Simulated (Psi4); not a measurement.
**SiS (SMILES [Si-]#[S+]): a chain of runs**

We compute a geometry optimisation (B97-3c/def2-mTZVP), then vibrational wavenumbers, then a single-point energy (MP2/cc-pVTZ) of SiS. 

The results are computed with Psi4 1.11.

**The experiment to reproduce.**

From NIST CCCBDB, for the gas: dipole moment 1.73 D.

From Huber and Herzberg, Constants of Diatomic Molecules, for the gas: bond length 1.92932 Å.

The runs below are set against these values where they give the same quantity.

### Step 1. The system as given

SiS has 2 atoms, charge 0, and is taken as a singlet. SMILES: `[Si-]#[S+]`. The bond length is the measured one. The run starts from this shape.

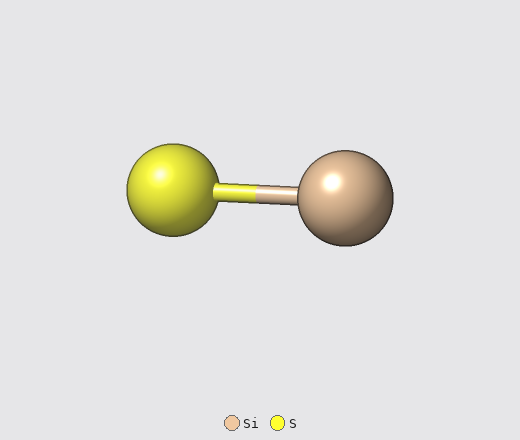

The structure, seen from a chosen angle (silicon light orange, sulfur yellow).

### Step 2. A geometry optimisation at B97-3c/def2-mTZVP (density fitting) (run 1)

Input file job.py:

```python
import psi4

psi4.set_memory('1600 MB')
psi4.set_num_threads(1)
psi4.set_output_file('ssi.out', False)

m = psi4.geometry("""
0 1
Si     0.00000000     0.00000000     0.00000000
S      0.00000000     0.00000000     3.64588830
units au
symmetry c1
""")

psi4.set_options({
    'geom_maxiter': 60,
})

result = psi4.optimize("b97-3c")
print(f'b97-3c energy: {result:.10f} Eh')
print(m.to_string(dtype='xyz', units='Angstrom'))
for k, v in sorted(psi4.core.scalar_variables().items()):
    print(f'{k:45s} {v:18.10f}')
```

Run with:

```
python job.py
```

ssi.out:

```text
[...]
  Running in c1 symmetry.
[...]
  Nuclear repulsion =   61.439073709416711
[...]
  Multiplicity = 1
[...]
  Nalpha       = 15
  Nbeta        = 15
[...]
    Number of basis functions: 44
[...]
   @DF-RKS iter   1:  -687.43272774507670   -1.57422e-01   1.15770e-02 ADIIS/DIIS
[...]
   @DF-RKS iter   7:  -687.56736509771997   -3.86535e-12   4.17663e-09 DIIS
[...]
    Orbital Energies [Eh]
    ---------------------
    Doubly Occupied:
       1A    -88.025363     2A    -65.446913     3A     -7.717000
       4A     -5.743217     5A     -5.743217     6A     -5.742475
       7A     -5.138163     8A     -3.554576     9A     -3.554576
      10A     -3.547553    11A     -0.653256    12A     -0.398379
      13A     -0.263493    14A     -0.263493    15A     -0.255956
[...]
  @DF-RKS Final Energy:  -687.56736509771997
   => Energetics <=
    Nuclear Repulsion Energy =             60.9574252859091317
    One-Electron Energy =               -1072.7767486774705503
    Two-Electron Energy =                 370.6727736917353582
    DFT Exchange-Correlation Energy =     -46.4124973454498715
    Empirical Dispersion Energy =          -0.0083180524441260
    VV10 Nonlocal Energy =                  0.0000000000000000
    Total Energy =                       -687.5673650977199713
[...]
 Multipole Moments:
 ------------------------------------------------------------------------------------
     Multipole            Electronic (a.u.)      Nuclear  (a.u.)        Total (a.u.)
 ------------------------------------------------------------------------------------
 L = 1.  Multiply by 2.5417464519 to convert [e a0] to [Debye]
 Dipole X            :         -0.0000000            0.0000000           -0.0000000
 Dipole Y            :         -0.0000000            0.0000000           -0.0000000
 Dipole Z            :         -0.6668235            0.0013380           -0.6654855
 Magnitude           :                                                    0.6654855
[...]
  -Total Gradient:
     Atom            X                  Y                   Z
    ------   -----------------  -----------------  -----------------
       1        0.000000000000    -0.000000000000     0.000150948457
       2        0.000000000000     0.000000000000    -0.000033266031
[...]
    Final optimized geometry and variables:
    Molecular point group: c1
    Full point group: C_inf_v
    Geometry (in Bohr), charge = 0, multiplicity = 1:
    SI           0.000000000000     0.000000000000    -1.959793206619
    S            0.000000000000     0.000000000000     1.714902680705
[...]
```

On the terminal:

```text
Optimizer: Optimization complete!
b97-3c energy: -687.5673650977 Eh
2
0 1 SSi
Si                    0.000000000000     0.000000000000    -1.037077902569
S                     0.000000000000     0.000000000000     0.907487417146

B973C DISPERSION CORRECTION ENERGY                 -0.0045924478
CURRENT ENERGY                                   -687.5673650977
CURRENT REFERENCE ENERGY                         -687.5673650977
DD SOLVATION ENERGY                                 0.0000000000
DFT FUNCTIONAL TOTAL ENERGY                      -687.5590470453
DFT TOTAL ENERGY                                 -687.5673650977
DFT VV10 ENERGY                                     0.0000000000
DFT XC ENERGY                                     -46.4124973454
DISPERSION CORRECTION ENERGY                       -0.0045924478
GRID ELECTRONS ALPHA                               15.0000004669
GRID ELECTRONS BETA                                15.0000004669
GRID ELECTRONS TOTAL                               30.0000009337
NUCLEAR REPULSION ENERGY                           60.9574252859
ONE-ELECTRON ENERGY                             -1072.7767486775
OPTIMIZATION ITERATIONS                             3.0000000000
PCM POLARIZATION ENERGY                             0.0000000000
PE ENERGY                                           0.0000000000
SCF ITERATION ENERGY                             -687.5673650977
SCF ITERATIONS                                      7.0000000000
SCF TOTAL ENERGY                                 -687.5673650977
TWO-ELECTRON ENERGY                               370.6727736917
XC GRID RADIAL POINTS                              75.0000000000
XC GRID SPHERICAL POINTS                          302.0000000000
XC GRID TOTAL POINTS                            42188.0000000000
```

It took 5.1 s on 1 thread of Intel Xeon 6975P-C (Granite Rapids), shared host; peak memory 0.28 GiB.

Steps, from the record of the run:

| step | energy from the first frame kept (eV) | largest force (eV/Å) |
| --- | --- | --- |
| 0 | 0.0000 | 0.4551 |
| 1 | -0.0031 | 0.1420 |
| 2 | -0.0034 | 0.0078 |

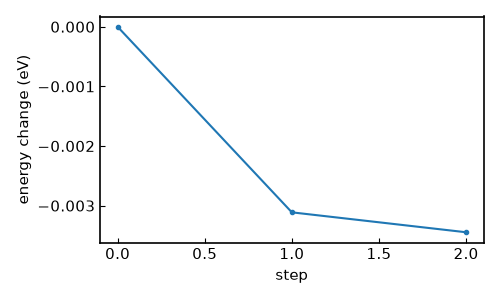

Energy along the run.

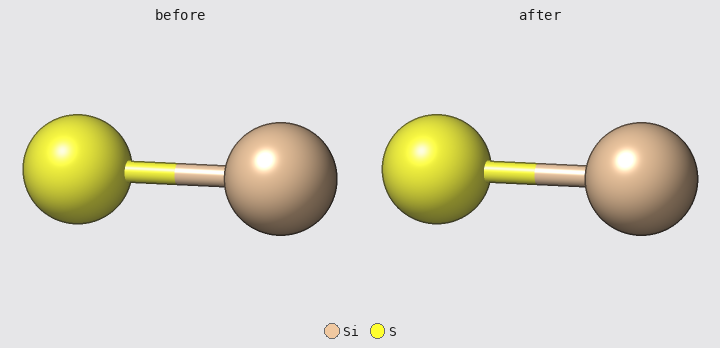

Before and after, at one scale.

After the run. Bond lengths: Si1–S2 1.945 Å.

### Step 3. Vibrational wavenumbers at B97-3c/def2-mTZVP (density fitting) (run 2)

Input file run.py:

```python
import psi4

psi4.set_memory('1600 MB')
psi4.set_num_threads(1)
psi4.set_output_file('run.log', False)

molecule = psi4.geometry("""
0 1
Si     0.000000     0.000000    -0.008130
S      0.000000     0.000000     1.936435
units angstrom
symmetry c1
""")

psi4.set_options({
    't': 298.15,
    'rotational_symmetry_number': 1,
})

E = psi4.frequency('b97-3c')
print(f'total energy {E:.8f} hartree = {E * 27.211386:.5f} eV')
for k in ('ZPVE', 'ENTHALPY', 'GIBBS FREE ENERGY'):
    print(f'{k}: {psi4.variable(k):.8f} Eh')
```

Run with:

```
python run.py
```

run.log:

```text
[...]
  Running in c1 symmetry.
[...]
  Nuclear repulsion =   60.957431526337501
[...]
  Multiplicity = 1
[...]
  Nalpha       = 15
  Nbeta        = 15
[...]
    Number of basis functions: 44
[...]
   @DF-RKS iter   1:  -687.43200066623967   -1.69720e-01   1.15828e-02 DIIS/ADIIS
[...]
   @DF-RKS iter  11:  -687.56736474656884   -9.09495e-13   1.51467e-09 DIIS
[...]
    Orbital Energies [Eh]
    ---------------------
    Doubly Occupied:
       1A    -88.025331     2A    -65.446810     3A     -7.716991
       4A     -5.743207     5A     -5.743207     6A     -5.742463
       7A     -5.138085     8A     -3.554496     9A     -3.554496
      10A     -3.547475    11A     -0.653361    12A     -0.398349
      13A     -0.263559    14A     -0.263559    15A     -0.255935
[...]
  @DF-RKS Final Energy:  -687.56736474656884
   => Energetics <=
    Nuclear Repulsion Energy =             60.9789152917077573
    One-Electron Energy =               -1072.8201337838913787
    Two-Electron Energy =                 370.6949851364292954
    DFT Exchange-Correlation Energy =     -46.4128056289923947
    Empirical Dispersion Energy =          -0.0083257618220560
    VV10 Nonlocal Energy =                  0.0000000000000000
    Total Energy =                       -687.5673647465688418
[...]
 Multipole Moments:
 ------------------------------------------------------------------------------------
     Multipole            Electronic (a.u.)      Nuclear  (a.u.)        Total (a.u.)
 ------------------------------------------------------------------------------------
 L = 1.  Multiply by 2.5417464519 to convert [e a0] to [Debye]
 Dipole X            :         -0.0000000            0.0000000           -0.0000000
 Dipole Y            :          0.0000000            0.0000000            0.0000000
 Dipole Z            :         -0.6658115            0.0013375           -0.6644739
 Magnitude           :                                                    0.6644739
[...]
  -Total Gradient:
     Atom            X                  Y                   Z
    ------   -----------------  -----------------  -----------------
       1       -0.000000000000    -0.000000000000     0.000529639671
       2        0.000000000000    -0.000000000000    -0.000413053738
[...]
  ==> Harmonic Vibrational Analysis <==
[...]
  Freq [cm^-1]                 719.5830
[...]
  IR activ [km/mol]            39.8338
[...]
  Total E_0, Enthalpy at 0 [K]                                                         -687.56572577 [Eh]
[...]
  Total H, Enthalpy at  298.15 [K]                                                     -687.56231609 [Eh]
[...]
  Total G, Gibbs energy at  298.15 [K]                                                 -687.58771839 [Eh]
[...]
```

On the terminal:

```text
total energy -687.56736510 hartree = -18709.66097 eV
ZPVE: 0.00163933 Eh
ENTHALPY: -687.56231609 Eh
GIBBS FREE ENERGY: -687.58771839 Eh
```

It took 9.3 s on 1 thread of Intel Xeon 6975P-C (Granite Rapids), shared host; peak memory 0.27 GiB.

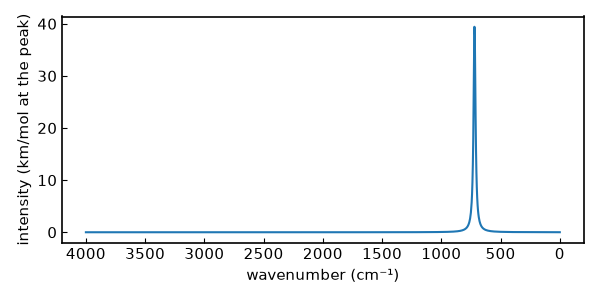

Harmonic infrared spectrum, unscaled, lines broadened by 10 cm⁻¹.

### Step 4. The energy at MP2/cc-pVTZ (density fitting, density fitting for correlation) (run 3)

Input file ssi.inp:

```
memory 1600 mb

molecule mol {
  Si
  S 1 1.944565
  symmetry c1
}

set basis cc-pVTZ
set freeze_core true

energy_value, wavefunction = energy('mp2', return_wfn=True)
```

Run with:

```
psi4 -n 1 ssi.inp ssi.out
```

ssi.out:

```text
[...]
  Running in c1 symmetry.
[...]
  Nuclear repulsion =   60.957435308194896
[...]
  Multiplicity = 1
[...]
  Nalpha       = 15
  Nbeta        = 15
[...]
    Number of basis functions: 68
[...]
   @DF-RHF iter   1:  -686.47280248877678   -6.01636e-01   3.60965e-03 ADIIS/DIIS
[...]
   @DF-RHF iter  10:  -686.50601222269438   -8.07177e-12   6.51254e-09 DIIS
[...]
    Orbital Energies [Eh]
    ---------------------
    Doubly Occupied:
       1A    -91.938044     2A    -68.841728     3A     -8.941848
       4A     -6.621918     5A     -6.621296     6A     -6.621296
       7A     -6.186222     8A     -4.286912     9A     -4.286912
      10A     -4.286740    11A     -0.937597    12A     -0.573099
      13A     -0.389459    14A     -0.386040    15A     -0.386040
[...]
  @DF-RHF Final Energy:  -686.50601222269438
   => Energetics <=
    Nuclear Repulsion Energy =             60.9574353081948956
    One-Electron Energy =               -1072.3165906020481088
    Two-Electron Energy =                 324.8531430711587973
    Total Energy =                       -686.5060122226943804
[...]
 Multipole Moments:
 ------------------------------------------------------------------------------------
     Multipole            Electronic (a.u.)      Nuclear  (a.u.)        Total (a.u.)
 ------------------------------------------------------------------------------------
 L = 1.  Multiply by 2.5417464519 to convert [e a0] to [Debye]
 Dipole X            :          0.0000000            0.0000000            0.0000000
 Dipole Y            :         -0.0000000            0.0000000           -0.0000000
 Dipole Z            :         -0.9333876            0.0013380           -0.9320496
 Magnitude           :                                                    0.9320496
[...]
```

It took 2.1 s on 1 thread of Intel Xeon 6975P-C (Granite Rapids), shared host; peak memory 0.29 GiB.

### Step 5. What came out

| quantity | value |
| --- | --- |
| run 1, B97-3c/def2-mTZVP: total energy at the end | -687.56737 Eh |
| run 1, B97-3c/def2-mTZVP: dipole moment | 1.69 D |
| run 1, B97-3c/def2-mTZVP: HOMO energy | -6.96 eV |
| run 1, B97-3c/def2-mTZVP: LUMO energy | -3.12 eV |
| run 1, B97-3c/def2-mTZVP: HOMO–LUMO gap | 3.85 eV |
| run 1, B97-3c/def2-mTZVP: bond length | 1.945 Å |
| run 2, B97-3c/def2-mTZVP: harmonic wavenumber | 720 cm⁻¹ |
| run 2, B97-3c/def2-mTZVP: zero-point energy | 4.3 kJ/mol |
| run 2, B97-3c/def2-mTZVP: ideal-gas entropy at 298.15 K (symmetry number 1 as used) | 53.5 cal/(mol K) |
| run 3, MP2/cc-pVTZ: total energy | -686.76596 Eh |
| run 3, MP2/cc-pVTZ: HOMO energy (Hartree–Fock orbitals) | -10.50 eV |
| run 3, MP2/cc-pVTZ: LUMO energy (Hartree–Fock orbitals) | 0.70 eV |
| run 3, MP2/cc-pVTZ: HOMO–LUMO gap (Hartree–Fock orbitals) | 11.21 eV |
| run 3, MP2/cc-pVTZ: correlation energy (10 core orbitals frozen) | -259.9 mEh |

What this shows: The optimisation (run 1, B97-3c/def2-mTZVP) took 3 steps and changed the energy by -0.003 eV. At B97-3c/def2-mTZVP: Experiment gives 1.73 D for the dipole moment (NIST CCCBDB), so the computed value is 0.04 D (2.2 %) too low. At B97-3c/def2-mTZVP: The measured bond length is 1.929 Å (Huber and Herzberg, Constants of Diatomic Molecules); the computed value is 0.015 Å (0.8 %) too high. The one mode (run 2, B97-3c/def2-mTZVP) is real, so the shape is a minimum at this level.
